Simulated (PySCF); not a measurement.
# BH3 (borane) at 6 levels

Aim: a comparison of 6 runs (B3LYP/def2-TZVPPD, BLYP/def2-TZVPPD, M06-2X/def2-TZVPPD, PBE/def2-TZVPPD, TPSS/def2-TZVPPD, wB97M-V/def2-TZVPPD) of BH3 (borane). Input form: a Python script.

The calculation is run with PySCF 2.14.0.

2 further runs of the same task are left out: 2 set aside as unsound or not needed. Runs told in other sessions of the task aren't counted.

### 1 The molecule

BH3 has 4 atoms, charge 0, and is taken as a singlet. As SMILES, `B`. Geometry: relaxed at PBE0-D4/def2-TZVP.

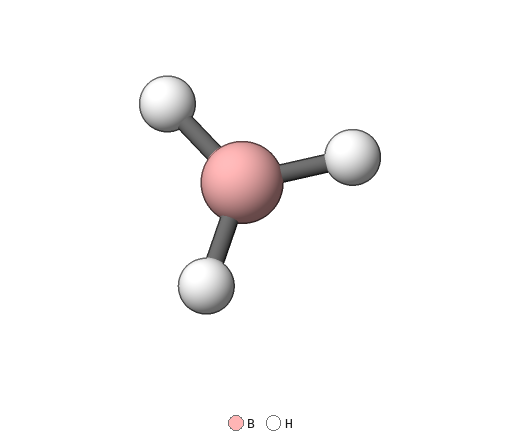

Viewed from a chosen angle; boron pink, hydrogen white.

### 2 A single-point energy at B3LYP/def2-TZVPPD (run 1)

run.py reads:

```python
# B
from pyscf import gto, dft

molecule = gto.M(
    atom='B 0.013900 -0.015100 -0.005100; H 0.982200 0.381700 0.568800; H -0.276200 -1.171800 0.043000; H -0.664400 0.744900 -0.626900',
    max_memory=1860,
    verbose=4,
    basis='def2-tzvppd',
)

calc0 = dft.RKS(molecule, xc='b3lyp')
calc0.grids.level = 5
calc0.conv_tol = 1e-10
calc0.kernel()
if not calc0.converged:
    calc0 = calc0.newton().run(calc0.mo_coeff, calc0.mo_occ)

energy = calc0.e_tot
print('E(%s) = %.9f' % ('B3LYP', energy))
```

Command:

```sh
OMP_NUM_THREADS=1 python run.py
```

The program printed:

```text
PySCF version 2.14.0

[INPUT] num. atoms = 4
[INPUT] num. electrons = 8
[INPUT] charge = 0
[INPUT] spin (= nelec alpha-beta = 2S) = 0
[INPUT] symmetry False subgroup None
[INPUT] Mole.unit = angstrom
[INPUT] Symbol           X                Y                Z      unit          X                Y                Z       unit  Magmom
[INPUT]  1 B      0.013900000000  -0.015100000000  -0.005100000000 AA    0.026267193131  -0.028534864481  -0.009637603235 Bohr   0.0
[INPUT]  2 H      0.982200000000   0.381700000000   0.568800000000 AA    1.856088999548   0.721308461746   1.074876219653 Bohr   0.0
[INPUT]  3 H     -0.276200000000  -1.171800000000   0.043000000000 AA   -0.521942355605  -2.214381072765   0.081258223356 Bohr   0.0
[INPUT]  4 H     -0.664400000000   0.744900000000  -0.626900000000 AA   -1.255534037161   1.407656990189  -1.184669307490 Bohr   0.0

nuclear repulsion = 7.41883823828152
number of shells = 34
number of NR pGTOs = 109
number of NR cGTOs = 88
basis = def2-tzvppd
ecp = {}

******** <class 'pyscf.dft.rks.RKS'> ********
method = RKS
initial guess = minao
damping factor = 0
level_shift factor = 0
DIIS = <class 'pyscf.scf.diis.CDIIS'>
diis_start_cycle = 1
diis_space = 8
diis_damp = 0
SCF conv_tol = 1e-10
SCF conv_tol_grad = None
SCF max_cycles = 50
direct_scf = True
direct_scf_tol = 1e-13
XC library pyscf.dft.libxc version 7.0.0
    S. Lehtola, C. Steigemann, M. J.T. Oliveira, and M. A.L. Marques.,  SoftwareX 7, 1–5 (2018)
XC functionals = b3lyp
    P. J. Stephens, F. J. Devlin, C. F. Chabalowski, and M. J. Frisch.,  J. Phys. Chem. 98, 11623 (1994)
radial grids:
    Treutler-Ahlrichs [JCP 102, 346 (1995); DOI:10.1063/1.469408] (M4) radial grids

becke partition: Becke, JCP 88, 2547 (1988); DOI:10.1063/1.454033
pruning grids: <function nwchem_prune>
grids dens level: 5
symmetrized grids: False
atomic radii adjust function: <function treutler_atomic_radii_adjust>
small_rho_cutoff = 0
Set gradient conv threshold to 1e-05
Initial guess from minao.
tot grids = 113784
init E= -26.3809426920308
  HOMO = -0.386268953860713  LUMO = -0.13449841334703  gap/eV = 6.85103
cycle= 1 E= -26.6206870969891  delta_E= -0.24  |g|= 0.103  |ddm|= 1.17
  HOMO = -0.339410413786432  LUMO = -0.0685839723794466  gap/eV = 7.36956
cycle= 2 E= -26.6238331685328  delta_E= -0.00315  |g|= 0.043  |ddm|= 0.17
  HOMO = -0.359698732537401  LUMO = -0.0849100140948433  gap/eV = 7.47738
cycle= 3 E= -26.6244651213751  delta_E= -0.000632  |g|= 0.0131  |ddm|= 0.0408
  HOMO = -0.358001705155318  LUMO = -0.0822171098752325  gap/eV = 7.50448
cycle= 4 E= -26.6245206255641  delta_E= -5.55e-05  |g|= 0.000587  |ddm|= 0.0111
  HOMO = -0.357788802523108  LUMO = -0.0821093588101096  gap/eV = 7.50162
cycle= 5 E= -26.6245207223802  delta_E= -9.68e-08  |g|= 8.97e-06  |ddm|= 0.000944
  HOMO = -0.357789985709319  LUMO = -0.0821107980488804  gap/eV = 7.50161
cycle= 6 E= -26.6245207224243  delta_E= -4.41e-11  |g|= 1.51e-06  |ddm|= 1.64e-05
  HOMO = -0.357789487816871  LUMO = -0.0821101746964548  gap/eV = 7.50162
Extra cycle  E= -26.6245207224245  delta_E= -1.99e-13  |g|= 9.93e-07  |ddm|= 2.29e-06
converged SCF energy = -26.6245207224245
E(B3LYP) = -26.624520722
```

Wall time 5.7 s (1 thread of Intel Xeon Platinum 8488C (Sapphire Rapids), shared host); peak memory 0.4 GiB.

### 3 The energy at BLYP/def2-TZVPPD (run 2)

input.py reads:

```python
from pyscf import gto, dft

mol = gto.M(
    atom='''
B        0.013900      -0.015100      -0.005100
H        0.982200       0.381700       0.568800
H       -0.276200      -1.171800       0.043000
H       -0.664400       0.744900      -0.626900
''',
    charge=0,
    max_memory=1860,
    basis='def2-tzvppd',
    verbose=4,
)

ks = dft.RKS(mol, xc='blyp')
ks.conv_tol = 1e-10
ks.grids.level = 5
ks.kernel()
if not ks.converged:
    ks = ks.newton().run(ks.mo_coeff, ks.mo_occ)

energy = ks.e_tot
print('E = %.10f Eh' % energy)
```

Command:

```sh
OMP_NUM_THREADS=1 python input.py
```

The program printed:

```text
PySCF version 2.14.0

[INPUT] num. atoms = 4
[INPUT] num. electrons = 8
[INPUT] charge = 0
[INPUT] spin (= nelec alpha-beta = 2S) = 0
[INPUT] symmetry False subgroup None
[INPUT] Mole.unit = angstrom
[INPUT] Symbol           X                Y                Z      unit          X                Y                Z       unit  Magmom
[INPUT]  1 B      0.013900000000  -0.015100000000  -0.005100000000 AA    0.026267193131  -0.028534864481  -0.009637603235 Bohr   0.0
[INPUT]  2 H      0.982200000000   0.381700000000   0.568800000000 AA    1.856088999548   0.721308461746   1.074876219653 Bohr   0.0
[INPUT]  3 H     -0.276200000000  -1.171800000000   0.043000000000 AA   -0.521942355605  -2.214381072765   0.081258223356 Bohr   0.0
[INPUT]  4 H     -0.664400000000   0.744900000000  -0.626900000000 AA   -1.255534037161   1.407656990189  -1.184669307490 Bohr   0.0

nuclear repulsion = 7.41883823828152
number of shells = 34
number of NR pGTOs = 109
number of NR cGTOs = 88
basis = def2-tzvppd
ecp = {}

******** <class 'pyscf.dft.rks.RKS'> ********
method = RKS
initial guess = minao
damping factor = 0
level_shift factor = 0
DIIS = <class 'pyscf.scf.diis.CDIIS'>
diis_start_cycle = 1
diis_space = 8
diis_damp = 0
SCF conv_tol = 1e-10
SCF conv_tol_grad = None
SCF max_cycles = 50
direct_scf = True
direct_scf_tol = 1e-13
XC library pyscf.dft.libxc version 7.0.0
    S. Lehtola, C. Steigemann, M. J.T. Oliveira, and M. A.L. Marques.,  SoftwareX 7, 1–5 (2018)
XC functionals = blyp
    A. D. Becke.,  Phys. Rev. A 38, 3098 (1988)
    C. Lee, W. Yang, and R. G. Parr.,  Phys. Rev. B 37, 785 (1988)
    B. Miehlich, A. Savin, H. Stoll, and H. Preuss.,  Chem. Phys. Lett. 157, 200 (1989)
radial grids:
    Treutler-Ahlrichs [JCP 102, 346 (1995); DOI:10.1063/1.469408] (M4) radial grids

becke partition: Becke, JCP 88, 2547 (1988); DOI:10.1063/1.454033
pruning grids: <function nwchem_prune>
grids dens level: 5
symmetrized grids: False
atomic radii adjust function: <function treutler_atomic_radii_adjust>
small_rho_cutoff = 0
Set gradient conv threshold to 1e-05
[... 1 set-up line as earlier in the session ...]
tot grids = 113784
init E= -26.3585003575937
  HOMO = -0.374148103934022  LUMO = -0.148899663947976  gap/eV = 6.12932
cycle= 1 E= -26.5822378504052  delta_E= -0.224  |g|= 0.155  |ddm|= 1.22
  HOMO = -0.275579783121875  LUMO = -0.0810679976310293  gap/eV = 5.29294
cycle= 2 E= -26.5863531399879  delta_E= -0.00412  |g|= 0.117  |ddm|= 0.244
  HOMO = -0.310251128571066  LUMO = -0.110770102470344  gap/eV = 5.42816
cycle= 3 E= -26.5915264882552  delta_E= -0.00517  |g|= 0.0214  |ddm|= 0.101
  HOMO = -0.310128174633637  LUMO = -0.108232881626114  gap/eV = 5.49385
cycle= 4 E= -26.5916710468276  delta_E= -0.000145  |g|= 0.000946  |ddm|= 0.02
  HOMO = -0.30973358742409  LUMO = -0.108019275710705  gap/eV = 5.48893
cycle= 5 E= -26.5916713372747  delta_E= -2.9e-07  |g|= 2.48e-05  |ddm|= 0.00109
  HOMO = -0.309744508566352  LUMO = -0.108027006088486  gap/eV = 5.48901
cycle= 6 E= -26.591671337411  delta_E= -1.36e-10  |g|= 2.51e-06  |ddm|= 1.48e-05
  HOMO = -0.309745135994901  LUMO = -0.108027800029429  gap/eV = 5.48901
cycle= 7 E= -26.5916713374132  delta_E= -2.17e-12  |g|= 4.64e-07  |ddm|= 1.97e-06
  HOMO = -0.309745109249898  LUMO = -0.108027756813824  gap/eV = 5.48901
Extra cycle  E= -26.5916713374135  delta_E= -3.41e-13  |g|= 3.55e-07  |ddm|= 4.88e-07
converged SCF energy = -26.5916713374135
E = -26.5916713374 Eh
```

Wall time 4.8 s (1 thread of Intel Xeon Platinum 8488C (Sapphire Rapids), shared host); peak memory 0.4 GiB.

Runs 3 to 4 aren't shown in full; the table further down has their settings and results.

### 4 The energy at TPSS/def2-TZVPPD (run 5)

calc.py reads:

```python
from pyscf import gto, dft

mol = gto.M(
    atom=[
    ('B', (0.013900, -0.015100, -0.005100)),
    ('H', (0.982200, 0.381700, 0.568800)),
    ('H', (-0.276200, -1.171800, 0.043000)),
    ('H', (-0.664400, 0.744900, -0.626900)),
],
    max_memory=1860,
    verbose=3,
    basis='def2-tzvppd',
)

calc0 = dft.RKS(mol)
calc0.xc = 'tpss'
calc0.grids.level = 5
calc0.conv_tol = 1e-10
calc0.kernel()
if not calc0.converged:
    calc0 = calc0.newton().run(calc0.mo_coeff, calc0.mo_occ)

etot = calc0.e_tot
print('Final energy', etot)
```

Command:

```sh
OMP_NUM_THREADS=1 python calc.py
```

The program printed:

```text
converged SCF energy = -26.6268744969967
Final energy -26.62687449699667
```

Run time: 9.3 s. Hardware: 1 thread of Intel Xeon Platinum 8488C (Sapphire Rapids), shared host; peak memory 0.48 GiB.

### 5 The energy at wB97M-V/def2-TZVPPD (run 6)

geometry.xyz reads:

```xyz
4

B      0.013900    -0.015100    -0.005100
H      0.982200     0.381700     0.568800
H     -0.276200    -1.171800     0.043000
H     -0.664400     0.744900    -0.626900
```

calc.py reads:

```python
from pyscf import gto, dft

system = gto.M(
    atom='geometry.xyz',
    basis='def2-tzvppd',
    max_memory=1860,
    verbose=4,
    charge=0,
)

ks = dft.RKS(system)
ks.xc = 'wb97m-v'
ks.conv_tol = 1e-10
ks.nlcgrids.level = 1
ks.grids.level = 5
ks.kernel()
if not ks.converged:
    ks = ks.newton().run(ks.mo_coeff, ks.mo_occ)

energy = ks.e_tot
print('E = %.10f Eh' % energy)
```

Command:

```sh
OMP_NUM_THREADS=1 python calc.py
```

The program printed:

```text
PySCF version 2.14.0

[INPUT] num. atoms = 4
[INPUT] num. electrons = 8
[INPUT] charge = 0
[INPUT] spin (= nelec alpha-beta = 2S) = 0
[INPUT] symmetry False subgroup None
[INPUT] Mole.unit = angstrom
[INPUT] Symbol           X                Y                Z      unit          X                Y                Z       unit  Magmom
[INPUT]  1 B      0.013900000000  -0.015100000000  -0.005100000000 AA    0.026267193131  -0.028534864481  -0.009637603235 Bohr   0.0
[INPUT]  2 H      0.982200000000   0.381700000000   0.568800000000 AA    1.856088999548   0.721308461746   1.074876219653 Bohr   0.0
[INPUT]  3 H     -0.276200000000  -1.171800000000   0.043000000000 AA   -0.521942355605  -2.214381072765   0.081258223356 Bohr   0.0
[INPUT]  4 H     -0.664400000000   0.744900000000  -0.626900000000 AA   -1.255534037161   1.407656990189  -1.184669307490 Bohr   0.0

nuclear repulsion = 7.41883823828152
number of shells = 34
number of NR pGTOs = 109
number of NR cGTOs = 88
basis = def2-tzvppd
ecp = {}

******** <class 'pyscf.dft.rks.RKS'> ********
method = RKS
initial guess = minao
damping factor = 0
level_shift factor = 0
DIIS = <class 'pyscf.scf.diis.CDIIS'>
diis_start_cycle = 1
diis_space = 8
diis_damp = 0
SCF conv_tol = 1e-10
SCF conv_tol_grad = None
SCF max_cycles = 50
direct_scf = True
direct_scf_tol = 1e-13
XC library pyscf.dft.libxc version 7.0.0
    S. Lehtola, C. Steigemann, M. J.T. Oliveira, and M. A.L. Marques.,  SoftwareX 7, 1–5 (2018)
XC functionals = wb97m-v
radial grids:
    Treutler-Ahlrichs [JCP 102, 346 (1995); DOI:10.1063/1.469408] (M4) radial grids

becke partition: Becke, JCP 88, 2547 (1988); DOI:10.1063/1.454033
pruning grids: <function nwchem_prune>
grids dens level: 5
symmetrized grids: False
atomic radii adjust function: <function treutler_atomic_radii_adjust>
** Following is NLC and NLC Grids **
NLC functional = wb97m-v
radial grids:
    Treutler-Ahlrichs [JCP 102, 346 (1995); DOI:10.1063/1.469408] (M4) radial grids

becke partition: Becke, JCP 88, 2547 (1988); DOI:10.1063/1.454033
pruning grids: <function nwchem_prune>
grids dens level: 1
symmetrized grids: False
atomic radii adjust function: <function treutler_atomic_radii_adjust>
small_rho_cutoff = 0
Set gradient conv threshold to 1e-05
[... 1 set-up line as earlier in the session ...]
tot grids = 113784
tot grids = 12600
init E= -26.3432013062564
  HOMO = -0.381157962047221  LUMO = -0.0695278200270977  gap/eV = 8.47989
cycle= 1 E= -26.579347558288  delta_E= -0.236  |g|= 0.0964  |ddm|= 1.08
  HOMO = -0.456963937780071  LUMO = -0.00870039267254086  gap/eV = 12.19787
cycle= 2 E= -26.5835250620083  delta_E= -0.00418  |g|= 0.0264  |ddm|= 0.139
  HOMO = -0.449751434946556  LUMO = 0.000587978361346941  gap/eV = 12.25436
cycle= 3 E= -26.5838253558716  delta_E= -0.0003  |g|= 0.00794  |ddm|= 0.0402
  HOMO = -0.452567250866212  LUMO = -0.00160054869157733  gap/eV = 12.27143
cycle= 4 E= -26.5838556288063  delta_E= -3.03e-05  |g|= 0.000872  |ddm|= 0.011
  HOMO = -0.452391315658159  LUMO = -0.0014913898809823  gap/eV = 12.26961
cycle= 5 E= -26.5838562375681  delta_E= -6.09e-07  |g|= 0.000115  |ddm|= 0.00143
  HOMO = -0.45240426695842  LUMO = -0.00148871161763964  gap/eV = 12.27004
cycle= 6 E= -26.5838562493207  delta_E= -1.18e-08  |g|= 1.67e-05  |ddm|= 0.000215
  HOMO = -0.452403447606917  LUMO = -0.00148760113416913  gap/eV = 12.27005
cycle= 7 E= -26.5838562495743  delta_E= -2.54e-10  |g|= 1.24e-06  |ddm|= 6.43e-05
  HOMO = -0.452403265749307  LUMO = -0.00148743420648501  gap/eV = 12.27004
cycle= 8 E= -26.5838562495755  delta_E= -1.22e-12  |g|= 9.38e-08  |ddm|= 3.59e-06
  HOMO = -0.452403254232398  LUMO = -0.00148742459921003  gap/eV = 12.27004
Extra cycle  E= -26.5838562495757  delta_E= -1.85e-13  |g|= 2.28e-08  |ddm|= 3.57e-07
converged SCF energy = -26.5838562495757
E = -26.5838562496 Eh
```

Run time: 18 s. Hardware: 1 thread of Intel Xeon Platinum 8488C (Sapphire Rapids), shared host; peak memory 0.48 GiB.

### 6 All runs side by side

```csv
run,level,nlc grid,energy (Eh),dipole moment (D),HOMO energy (eV),LUMO energy (eV),wall time
1,B3LYP/def2-TZVPPD,–,-26.624521,0.00,-9.74,-2.23,5.7 s
2,BLYP/def2-TZVPPD,–,-26.591671,0.00,-8.43,-2.94,4.8 s
3,M06-2X/def2-TZVPPD,–,-26.595924,0.00,-11.25,-1.03,7.8 s
4,PBE/def2-TZVPPD,–,-26.552908,0.00,-8.48,-3.06,4.5 s
5,TPSS/def2-TZVPPD,–,-26.626874,0.00,-8.72,-2.73,9.3 s
6,wB97M-V/def2-TZVPPD,1,-26.583856,0.00,-12.31,-0.04,18 s
```

### 7 What came out

| quantity | value |
| --- | --- |
| run 6: total energy | -26.58386 Eh |
| run 6: dipole moment | 0.00 D |
| run 6: HOMO energy | -12.31 eV |
| run 6: LUMO energy | -0.04 eV |
| run 6: HOMO–LUMO gap | 12.27 eV |

What this shows: The HOMO–LUMO gap runs from 5.41 eV (PBE/def2-TZVPPD) to 12.27 eV (wB97M-V/def2-TZVPPD). Totals of different functionals can't be ranked against each other. All runs together took 50 s, the longest 18 s.
